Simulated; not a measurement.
# W₂C: electron bands

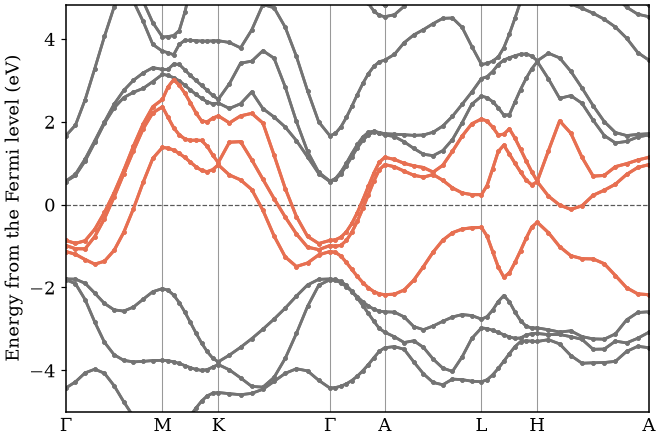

W₂C (space group P3̄m1, No. 164), a = 3.070 Å and c = 4.678 Å. The bands below were calculated with the r²SCAN functional and spin–orbit coupling (a plane-wave cutoff of 500 eV and 12 × 12 × 8 k-points). Dots are the computed points. Zero is the Fermi level.

There is no gap: three bands pass through the Fermi level on the path, each holding both spins. The lowest of them runs from −2.17 eV at A to 1.38 eV at M. Another, higher up, runs from −1.09 eV between Γ and K (about 10 % of the way from Γ) to 2.36 eV at M.

Run time: 3.3 min on 2 threads of Intel Xeon Platinum 8488C (Sapphire Rapids), shared host (SCF, bands and DOS, r2SCAN, spin-orbit, W2C, 3 atoms, k-mesh 12×12×8, cutoff 500 eV, dense mesh 24×24×14).
